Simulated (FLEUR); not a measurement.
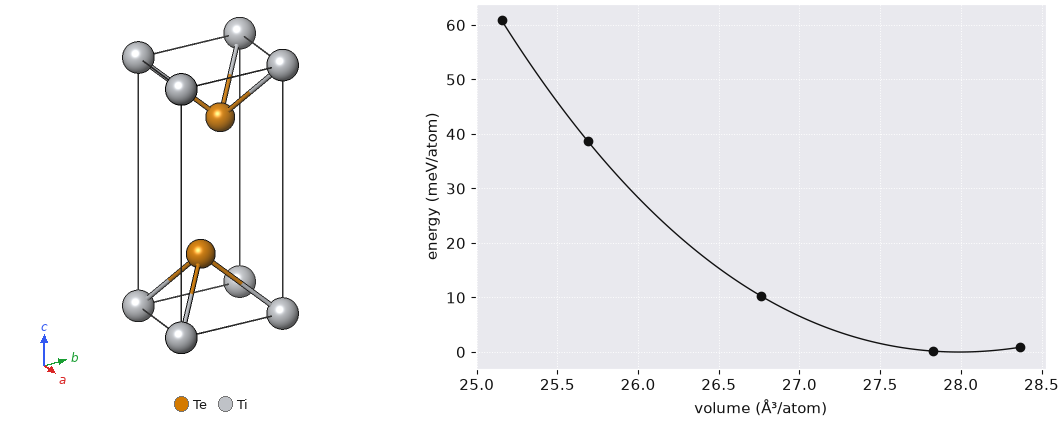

Method: all-electron LAPW DFT, no spin polarisation; energies at scaled volumes of the given cell, shape and fractions fixed, counted from the fit's minimum, third-order Birch-Murnaghan fit (FLEUR MaX-R8.1 (later development tree)). Level: RPBE.

- k mesh: 8×8×4
- occupations: Fermi–Dirac
- smearing width: 0.05 eV
- potentials: all electron
- program settings: basis FLAPW, kmax 4.3 1/bohr

Cell as given: a = 3.777 Å, b = 3.777 Å, c = 6.498 Å, α = 90.00°, β = 90.00°, γ = 120.00°; 3 atoms.

Energy against volume for TiTe₂, space group P-3m1 (No. 164). The conventional cell is drawn beside the plot.

A third-order Birch–Murnaghan fit gives V0 = 27.99 Å³/atom, B0 = 56.6 GPa and B′ = 4.1. The energy is 60.83 meV/atom at volume 25.15 Å³/atom and 0.87 meV/atom at 28.37 Å³/atom; the lowest computed point is at volume 27.83 Å³/atom (0.17 meV/atom), and no other minimum shows.

Caveats: shape and atomic fractions are frozen while scaling, which makes layered, chain and framework solids too stiff.
